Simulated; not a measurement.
Geometry relaxation of Mo$_{3}$HS$_{6}$ (part 1 of 5)

- system: Mo$_{3}$HS$_{6}$ (slab, 10 atoms in the cell)
- method: DFT PBEsol, scalar-relativistic, plane waves, PAW, spin-polarised

The structure derives from an entry of the Crystallography Open Database. The input holds or restrains some coordinates. Forces given for the steps count only the free coordinates. It belongs to a series of runs on one base structure; here: H put at a hollow S-S-S site.

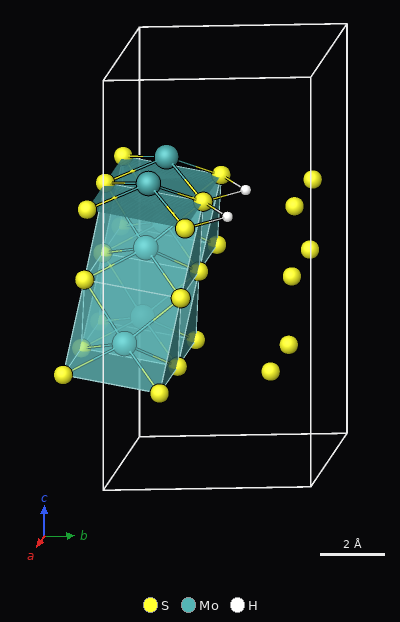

Figure 1. The structure as given in the input (polyhedral view of the 2 × 1 repeat of the cell, with the vacuum cut short, seen slightly off an axis; polyhedra are completed across the faces of the cell). An atom can appear more than once, as a periodic image.

Summary

| quantity | value |
| --- | --- |
| outcome | converged under the restraints of the input |
| electrons treated | 79 |
| free energy | −20020.6193 eV |
| work function, top face | 4.06 eV |
| work function, bottom face | 6.17 eV |
| Fermi energy | −0.043 eV |
| gap on the k-point mesh | none (metallic) |
| net moment of the cell | 1.44 μB |
| integrated absolute moment | 2.06 μB |
| final volume | 509.00 Å³ |
| work function (upper face) | 4.06 eV |
| largest force (length of the vector) at the end, held atoms and coordinates included | 0.589 eV/Å |
| hardware | 2 threads of Arm Neoverse V1, 24 GiB of memory available, shared host |
| wall time | 18 min (CPU time 35 min) |
| peak memory | 1.2 GiB |

Notes

The program warns: the exchange-correlation potential is rough where the density is thin.

The input
```yaml
crystal:
  lattice:
    - [3.1431208318, 0.0, 0.0]
    - [-1.5715604159, 6.3484649833, 0.0]
    - [0.0, 0.0, 25.5089154047]
  atoms:
    - { symbol: S, position: [0.1419093218, 0.2838186435, 0.3332168328] }
    - { symbol: S, position: [0.8989910953, 0.7979821907, 0.3506770702] }
    - { symbol: Mo, position: [0.5306428742, 0.0612857485, 0.3771528413] }
    - { symbol: S, position: [0.6725497414, 0.3450994829, 0.4388300154] }
    - { symbol: S, position: [0.4296315151, 0.8592630302, 0.4562902528] }
    - { symbol: Mo, position: [0.0614512492, 0.1229821316, 0.4836436684] }
    - { symbol: S, position: [0.2059532757, 0.4121474267, 0.5462828999] }
    - { symbol: S, position: [0.9590953641, 0.9183466498, 0.5641041816] }
    - { symbol: Mo, position: [0.5909650003, 0.182115076, 0.5838159841] }
    - { symbol: H, position: [0.7903339718, 0.5808805011, 0.546182083], spin: 1.0 }
basis:
  ecutwfc: 420
kpoints:
  mp_grid: { grid: [9, 4, 1] }
hamiltonian:
  xc: pbesol
scf:
  occupations: { method: gaussian, width: 0.05 }
output:
  forces: true
  eigenvalues: true
  populations: true
  write_density: true
  write_potential: true
  elf: true
  volumetric_format: npy
magnetization:
  spin_polarized: true
relax:
  adjacent_minimum: "off"
  f_tol: 0.03
  max_steps: 70
  constraints: [{ sites: [0, 1, 2, 3, 4] }]
efield:
  axis: 3
  dipole_correction: true
  ramp_width: 0.04
```

Launched with:
```bash
dft run input.yaml --threads 2 --pin off --max-ram 5120MiB --backend cpu --events-out ev --progress --plain --runs-dir out
```

Log
```
Engine: dft, aarch64-unknown-linux-gnu
Pseudopotentials: kind: paw
Pseudopotential: S, paw, valence charge 6, recommended cutoff 420 eV (normal), S.paw
Pseudopotential: Mo, paw, valence charge 14, recommended cutoff 420 eV (normal), Mo.paw
Pseudopotential: H, paw, valence charge 1, recommended cutoff 420 eV (normal), H.paw
Functional definition: PBEsol
  exchange = pbesol_x
  correlation = pbesol_c
Crystal: 10 atoms, lattice volume = 509.005 Å³
Basis set: ecut = 420 eV, 9909 PW (Γ), exchange–correlation on 48×90×360 points (8 copies of the dense FFT grid, shifted against one another)
Bands: 50, of which v1, the nominal top of the filled ones, is band 40 counted from 1 (39 counted from 0)
Symmetry: 1 space group operations
k-points: 19 of 36 (time reversal used)
Non-local potential: S, projectors of the file, l = 0: 2, l = 1: 2, l = 2: 2
Non-local potential: Mo, projectors of the file, l = 0: 3, l = 1: 2, l = 2: 2, l = 3: 1
Non-local potential: H, projectors of the file, l = 0: 2, l = 1: 1
PAW form: soft (Blöchl's): semilocal exchange-correlation on the pseudo side does not see the compensation charge
PAW frozen core: S, regenerated for the run's functional, and the local potential with it (the file was generated under x = pbe(κ = 0.804, μ = 0.2195149727645171), c = pbe(β = 0.06672455060314922))
PAW frozen core: Mo, regenerated for the run's functional, and the local potential with it (the file was generated under x = pbe(κ = 0.804, μ = 0.2195149727645171), c = pbe(β = 0.06672455060314922))
PAW one-centre angular grid: S, 110 points (default); XC on 64 Gauss nodes
PAW one-centre angular grid: Mo, 590 points (default); XC on 64 Gauss nodes
PAW one-centre angular grid: H, 110 points (default); XC on 64 Gauss nodes
Initial density: superposition of atomic densities (neutral atoms: chi_scale 0, normalization atom)
Starting moments: Σ|m| = 1 μB on 1 of 10 sites
Initial wavefunctions: pseudopotential atomic-orbital guess
Functional: x = pbesol(κ = 0.804, μ = 0.12345679012345678), c = pbesol(β = 0.046)
```
